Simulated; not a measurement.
# BN: projected density of states

BN, hexagonal, space group P6₃mc (No. 186); a = 2.536 Å and c = 4.199 Å. A PBE calculation by the program (a plane-wave cutoff of 420 eV and 12 × 12 × 6 k-points); the density of states was taken on 18 × 18 × 10 k-points. The curves are smoothed (Gaussian, σ = 0.1 eV). Zero is the top of the valence band.

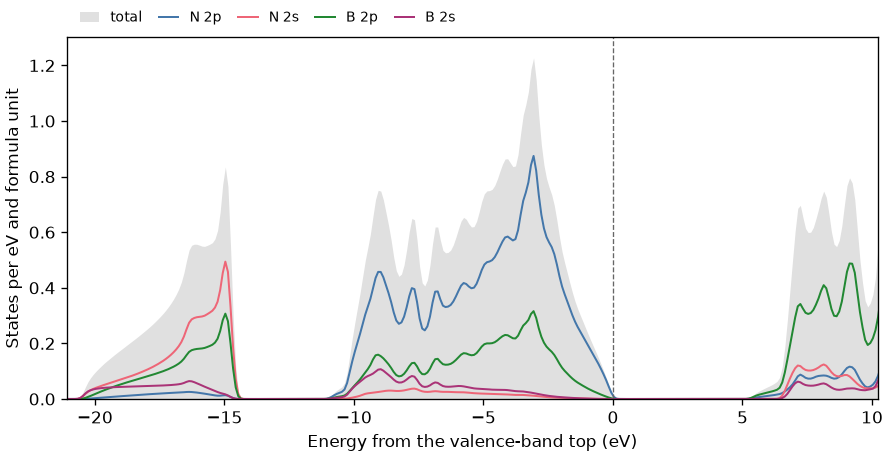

At the top of the valence band, within 1 eV of its edge, the states are mainly N 2p (85 %) with B 2p (14 %). Above the gap of 5.2 eV, the first 1.5 eV of empty states are a mix of B 2p (53 %) and N 2p (22 %). Two groups of filled states stand apart in the plot, 3.7 eV from each other: 6 electrons per formula unit between −10.9 and 0.0 eV (N 2p leads) and 2 electrons per formula unit between −20.5 and −14.6 eV (N 2s leads). The tallest filled peak in the plot stands near −3.1 eV and is mainly N 2p (71 %) with B 2p (25 %).

PBE as a rule gives too small a gap.

Run time: 6 s on 2 threads of Arm Neoverse V1, shared host (SCF, bands and DOS, PBE, BN, 4 atoms, k-mesh 12×12×6, cutoff 420 eV, dense mesh 18×18×10).
